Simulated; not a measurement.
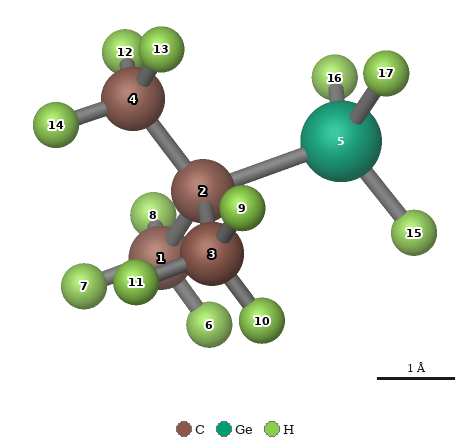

Fig. 1: The structure as given in the input (ball-and-stick view, seen at a tilt; atoms are numbered from 1 in the order of the input). Sticks mark near contacts. Bond lengths as drawn: C–C 1.52 Å, C–Ge 1.98 Å, C–H 1.09 to 1.10 Å and Ge–H 1.54 Å.

## Run report: C4H12Ge, molecular dynamics (part 1 of 2)

The run: molecular dynamics of C4H12Ge, SMILES C[C](C)(C)[GeH3]. Method and program: RKS r2SCAN-d3bjatm/def2-SVP.

The geometry comes from this level: PBE0-D4/def2-TZVP. Figures and captions count atoms from 1; the log counts them from 0 in places.

### Input file
```yaml
crystal:
  periodic: [false, false, false]
  atoms:
    - {symbol: C, position_ang: [-0.740215, 0.398956, -1.329149]}
    - {symbol: C, position_ang: [0.063021, -0.042343, -0.110844]}
    - {symbol: C, position_ang: [1.455115, 0.577850, -0.151524]}
    - {symbol: C, position_ang: [0.170387, -1.562777, -0.079772]}
    - {symbol: Ge, position_ang: [-0.865251, 0.569671, 1.526586]}
    - {symbol: H, position_ang: [-0.837059, 1.487007, -1.380400]}
    - {symbol: H, position_ang: [-0.241391, 0.069129, -2.248830]}
    - {symbol: H, position_ang: [-1.746525, -0.029054, -1.329949]}
    - {symbol: H, position_ang: [2.058039, 0.281576, 0.711358]}
    - {symbol: H, position_ang: [1.413430, 1.670378, -0.173954]}
    - {symbol: H, position_ang: [1.987184, 0.250029, -1.053108]}
    - {symbol: H, position_ang: [-0.813199, -2.039724, -0.049079]}
    - {symbol: H, position_ang: [0.741399, -1.912810, 0.784678]}
    - {symbol: H, position_ang: [0.682881, -1.922581, -0.980501]}
    - {symbol: H, position_ang: [-0.989676, 2.106343, 1.526819]}
    - {symbol: H, position_ang: [-2.279431, -0.040123, 1.597982]}
    - {symbol: H, position_ang: [-0.077709, 0.137976, 2.779688]}
basis:
  gaussian: {orbitals: def2-SVP}
hamiltonian: {xc: {name: r2SCAN}, dispersion: d3bjatm}
md: {timestep: 1 fs, n_steps: 50, ensemble: nvt_langevin, temperature: 1000, initial_velocities: maxwell_boltzmann, friction: 0.01, seed: 772}
```

Launch command:
```bash
dft run in.yaml --threads 4 --pin off --events-out ev --progress --plain --max-ram 11315MiB
```

### Log
```
Functional definition: r2SCAN
  name "r2SCAN"
  cite "Furness, Kaplan, Ning, Perdew & Sun, J. Phys. Chem. Lett. 11, 8208 (2020) doi:10.1021/acs.jpclett.0c02405"
  cite "Furness, Kaplan, Ning, Perdew & Sun, J. Phys. Chem. Lett. 11, 9248 (2020) doi:10.1021/acs.jpclett.0c03077"
  parent r2scan
  parameter k0 = 0.174
  parameter k1 = 0.065
  parameter a1 = 4.9479
  exchange = r2scan_x(k0 = k0, k1 = k1, a1 = a1)
  correlation = r2scan_c
1679 factors; their error is unknown
mean field evaluation 1: about -60837.1134 eV, gradient 6.9e1 eV
mean field evaluation 2: about -60821.3900 eV, gradient 1.0e2 eV
mean field evaluation 4: about -60848.9255 eV, gradient 5.6e0 eV
mean field evaluation 8: about -60849.0019 eV, gradient 9.4e-2 eV
mean field evaluation 16: about -60848.9214 eV, gradient 8.0e-5 eV
mean field -60848.92144399 eV, -2236.1566181865 hartree, gradient 8.0e-5 eV, S^2 0.000000; 0 other end points of the search recorded, 0 dependent functions left out
the calculation of the forces begins
reference -60848.92145582 eV, -2236.1566186210 hartree; 34, 34 occupied and 114, 114 virtual orbitals, 1679 factors
md step     0: t =     0.00 fs  T =   941.2 K  F+E_penalty+E_count = -60849.03814044 eV  E_kin = 2.068160 eV  (26 SCF iters)
these checks for a lower state are left out or cut short: starts, cluster_reference, orbital_swaps, neighbouring_geometries, increment
1679 factors; their error is unknown
mean field -60848.77976233 eV, -2236.1514114813 hartree, gradient 1.2e-5 eV, S^2 0.000000; 0 other end points of the search recorded, 0 dependent functions left out
the calculation of the forces begins
reference -60848.77977412 eV, -2236.1514119148 hartree; 34, 34 occupied and 114, 114 virtual orbitals, 1679 factors
md step     1: t =     1.00 fs  T =   850.4 K  F+E_penalty+E_count = -60848.89660807 eV  E_kin = 1.868712 eV  (29 SCF iters, 3 dispersion substeps)
[... from here on the SCF iterations and repeated set-up lines of each step are left out, up to the last step ...]
md step     2: t =     2.00 fs  T =   865.0 K  F+E_penalty+E_count = -60848.66005552 eV  E_kin = 1.900858 eV  (29 SCF iters, 3 dispersion substeps)
md step     3: t =     3.00 fs  T =   769.4 K  F+E_penalty+E_count = -60848.50440215 eV  E_kin = 1.690603 eV  (29 SCF iters, 3 dispersion substeps)
md step     4: t =     4.00 fs  T =   738.8 K  F+E_penalty+E_count = -60848.42773002 eV  E_kin = 1.623418 eV  (29 SCF iters, 3 dispersion substeps)
md step     5: t =     5.00 fs  T =   660.5 K  F+E_penalty+E_count = -60848.29835084 eV  E_kin = 1.451358 eV  (29 SCF iters, 3 dispersion substeps)
md step     6: t =     6.00 fs  T =   567.9 K  F+E_penalty+E_count = -60848.09529019 eV  E_kin = 1.247963 eV  (29 SCF iters, 3 dispersion substeps)
md step     7: t =     7.00 fs  T =   498.2 K  F+E_penalty+E_count = -60847.91806641 eV  E_kin = 1.094712 eV  (29 SCF iters, 3 dispersion substeps)
md step     8: t =     8.00 fs  T =   452.9 K  F+E_penalty+E_count = -60847.85934760 eV  E_kin = 0.995228 eV  (29 SCF iters, 3 dispersion substeps)
md step     9: t =     9.00 fs  T =   510.2 K  F+E_penalty+E_count = -60847.95339452 eV  E_kin = 1.121137 eV  (29 SCF iters, 3 dispersion substeps)
md step    10: t =    10.00 fs  T =   592.6 K  F+E_penalty+E_count = -60848.07964511 eV  E_kin = 1.302132 eV  (30 SCF iters, 3 dispersion substeps)
md step    11: t =    11.00 fs  T =   640.1 K  F+E_penalty+E_count = -60848.05665737 eV  E_kin = 1.406528 eV  (29 SCF iters, 3 dispersion substeps)
md step    12: t =    12.00 fs  T =   592.3 K  F+E_penalty+E_count = -60847.95138581 eV  E_kin = 1.301530 eV  (29 SCF iters, 3 dispersion substeps)
md step    13: t =    13.00 fs  T =   619.7 K  F+E_penalty+E_count = -60847.97937069 eV  E_kin = 1.361810 eV  (29 SCF iters, 3 dispersion substeps)
md step    14: t =    14.00 fs  T =   666.4 K  F+E_penalty+E_count = -60848.06896103 eV  E_kin = 1.464447 eV  (29 SCF iters, 3 dispersion substeps)
md step    15: t =    15.00 fs  T =   604.9 K  F+E_penalty+E_count = -60848.04837058 eV  E_kin = 1.329178 eV  (29 SCF iters, 3 dispersion substeps)
md step    16: t =    16.00 fs  T =   537.0 K  F+E_penalty+E_count = -60847.93243082 eV  E_kin = 1.179937 eV  (29 SCF iters, 3 dispersion substeps)
md step    17: t =    17.00 fs  T =   471.7 K  F+E_penalty+E_count = -60847.83128839 eV  E_kin = 1.036452 eV  (30 SCF iters, 3 dispersion substeps)
md step    18: t =    18.00 fs  T =   497.4 K  F+E_penalty+E_count = -60847.80106020 eV  E_kin = 1.093056 eV  (29 SCF iters, 3 dispersion substeps)
md step    19: t =    19.00 fs  T =   515.7 K  F+E_penalty+E_count = -60847.85225924 eV  E_kin = 1.133138 eV  (30 SCF iters, 3 dispersion substeps)
md step    20: t =    20.00 fs  T =   570.8 K  F+E_penalty+E_count = -60847.96220688 eV  E_kin = 1.254193 eV  (29 SCF iters, 3 dispersion substeps)
md step    21: t =    21.00 fs  T =   572.8 K  F+E_penalty+E_count = -60848.05113754 eV  E_kin = 1.258725 eV  (29 SCF iters, 3 dispersion substeps)
md step    22: t =    22.00 fs  T =   573.8 K  F+E_penalty+E_count = -60848.02436922 eV  E_kin = 1.260826 eV  (29 SCF iters, 3 dispersion substeps)
md step    23: t =    23.00 fs  T =   512.5 K  F+E_penalty+E_count = -60847.89602034 eV  E_kin = 1.126095 eV  (30 SCF iters, 3 dispersion substeps)
md step    24: t =    24.00 fs  T =   504.1 K  F+E_penalty+E_count = -60847.78970348 eV  E_kin = 1.107781 eV  (30 SCF iters, 3 dispersion substeps)
md step    25: t =    25.00 fs  T =   454.5 K  F+E_penalty+E_count = -60847.73523824 eV  E_kin = 0.998672 eV  (30 SCF iters, 3 dispersion substeps)
md step    26: t =    26.00 fs  T =   465.0 K  F+E_penalty+E_count = -60847.66682949 eV  E_kin = 1.021798 eV  (30 SCF iters, 3 dispersion substeps)
md step    27: t =    27.00 fs  T =   435.4 K  F+E_penalty+E_count = -60847.53997178 eV  E_kin = 0.956833 eV  (29 SCF iters, 3 dispersion substeps)
md step    28: t =    28.00 fs  T =   385.5 K  F+E_penalty+E_count = -60847.40145768 eV  E_kin = 0.847108 eV  (30 SCF iters, 3 dispersion substeps)
md step    29: t =    29.00 fs  T =   365.8 K  F+E_penalty+E_count = -60847.33778866 eV  E_kin = 0.803912 eV  (30 SCF iters, 3 dispersion substeps)
md step    30: t =    30.00 fs  T =   413.9 K  F+E_penalty+E_count = -60847.42162421 eV  E_kin = 0.909566 eV  (30 SCF iters, 3 dispersion substeps)
md step    31: t =    31.00 fs  T =   472.7 K  F+E_penalty+E_count = -60847.58562771 eV  E_kin = 1.038724 eV  (30 SCF iters, 3 dispersion substeps)
md step    32: t =    32.00 fs  T =   531.6 K  F+E_penalty+E_count = -60847.70527216 eV  E_kin = 1.168053 eV  (30 SCF iters, 3 dispersion substeps)
md step    33: t =    33.00 fs  T =   512.3 K  F+E_penalty+E_count = -60847.71470361 eV  E_kin = 1.125766 eV  (29 SCF iters, 3 dispersion substeps)
md step    34: t =    34.00 fs  T =   490.1 K  F+E_penalty+E_count = -60847.73814455 eV  E_kin = 1.077040 eV  (30 SCF iters, 3 dispersion substeps)
md step    35: t =    35.00 fs  T =   599.0 K  F+E_penalty+E_count = -60847.87218921 eV  E_kin = 1.316272 eV  (29 SCF iters, 3 dispersion substeps)
md step    36: t =    36.00 fs  T =   687.7 K  F+E_penalty+E_count = -60848.00840484 eV  E_kin = 1.511201 eV  (29 SCF iters, 3 dispersion substeps)
md step    37: t =    37.00 fs  T =   682.8 K  F+E_penalty+E_count = -60848.03398339 eV  E_kin = 1.500472 eV  (29 SCF iters, 3 dispersion substeps)
md step    38: t =    38.00 fs  T =   638.6 K  F+E_penalty+E_count = -60847.95165684 eV  E_kin = 1.403223 eV  (31 SCF iters, 3 dispersion substeps)
md step    39: t =    39.00 fs  T =   620.7 K  F+E_penalty+E_count = -60847.84714269 eV  E_kin = 1.363852 eV  (29 SCF iters, 3 dispersion substeps)
md step    40: t =    40.00 fs  T =   575.3 K  F+E_penalty+E_count = -60847.78406224 eV  E_kin = 1.264201 eV  (30 SCF iters, 3 dispersion substeps)
md step    41: t =    41.00 fs  T =   592.1 K  F+E_penalty+E_count = -60847.75074672 eV  E_kin = 1.301037 eV  (30 SCF iters, 3 dispersion substeps)
md step    42: t =    42.00 fs  T =   572.2 K  F+E_penalty+E_count = -60847.68567781 eV  E_kin = 1.257371 eV  (29 SCF iters, 3 dispersion substeps)
md step    43: t =    43.00 fs  T =   519.0 K  F+E_penalty+E_count = -60847.58285590 eV  E_kin = 1.140549 eV  (29 SCF iters, 3 dispersion substeps)
md step    44: t =    44.00 fs  T =   477.8 K  F+E_penalty+E_count = -60847.47692899 eV  E_kin = 1.049964 eV  (29 SCF iters, 3 dispersion substeps)
md step    45: t =    45.00 fs  T =   471.4 K  F+E_penalty+E_count = -60847.43265584 eV  E_kin = 1.035951 eV  (30 SCF iters, 3 dispersion substeps)
md step    46: t =    46.00 fs  T =   476.1 K  F+E_penalty+E_count = -60847.46771153 eV  E_kin = 1.046224 eV  (30 SCF iters, 3 dispersion substeps)
md step    47: t =    47.00 fs  T =   552.2 K  F+E_penalty+E_count = -60847.53825421 eV  E_kin = 1.213371 eV  (30 SCF iters, 3 dispersion substeps)
md step    48: t =    48.00 fs  T =   579.7 K  F+E_penalty+E_count = -60847.59652757 eV  E_kin = 1.273926 eV  (29 SCF iters, 3 dispersion substeps)
md step    49: t =    49.00 fs  T =   630.5 K  F+E_penalty+E_count = -60847.62011367 eV  E_kin = 1.385517 eV  (29 SCF iters, 3 dispersion substeps)
these checks for a lower state are left out or cut short: starts, cluster_reference, orbital_swaps, neighbouring_geometries, increment
1679 factors; their error is unknown
mean field -60847.49256223 eV, -2236.1041077500 hartree, gradient 1.6e-5 eV, S^2 0.000000; 0 other end points of the search recorded, 0 dependent functions left out
the calculation of the forces begins
reference -60847.49257408 eV, -2236.1041081856 hartree; 34, 34 occupied and 114, 114 virtual orbitals, 1679 factors
1679 factors; their error is unknown
mean field evaluation 416: about -60847.5671 eV, gradient 1.1e0 eV
mean field -60847.49256223 eV, -2236.1041077500 hartree, gradient 2.3e-5 eV, S^2 0.000000; 1 other end points of the search recorded, 0 dependent functions left out
the calculation of the forces begins
reference -60847.49257408 eV, -2236.1041081856 hartree; 34, 34 occupied and 114, 114 virtual orbitals, 1679 factors
md step    50: t =    50.00 fs  T =   620.4 K  F+E_penalty+E_count = -60847.60742476 eV  E_kin = 1.363226 eV  (30 SCF iters, 3 dispersion substeps)
```

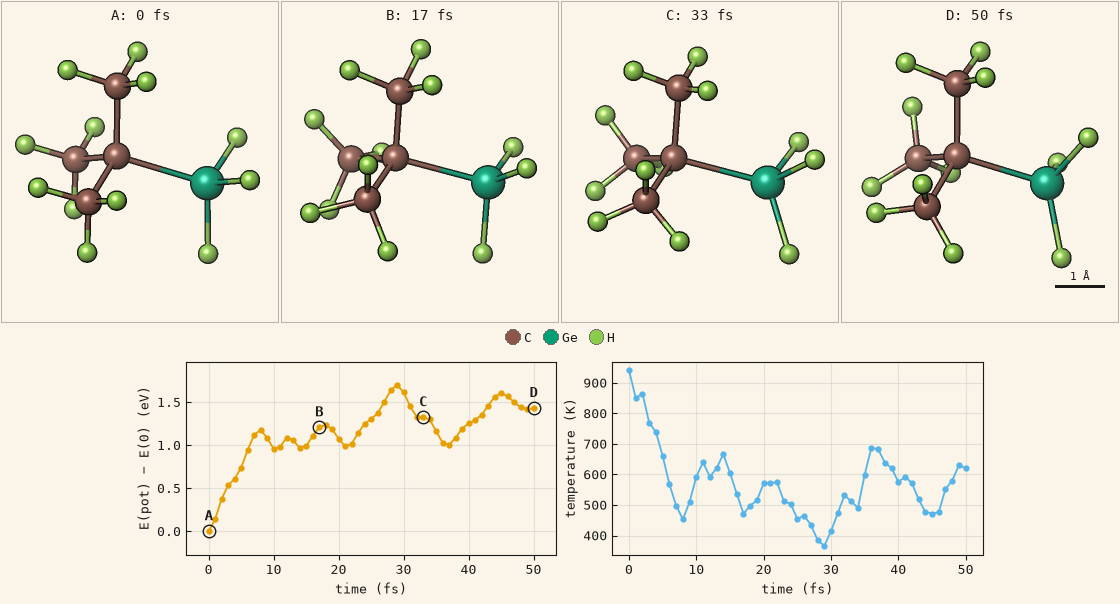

Fig. 2: Frames of the molecular dynamics (ball-and-stick, seen at a tilt) above the curves, on which the letters mark them. The trajectory kept here has 51 frames over 50 fs. The temperature starts at 941 K, ranges from 366 to 941 K and averages 532 K over the second half. The potential energy ends 1.431 eV above its first value. After an unweighted best fit of the last frame on the first, the root-mean-square displacement is 0.65 Å, and H14 has moved furthest (1.36 Å).
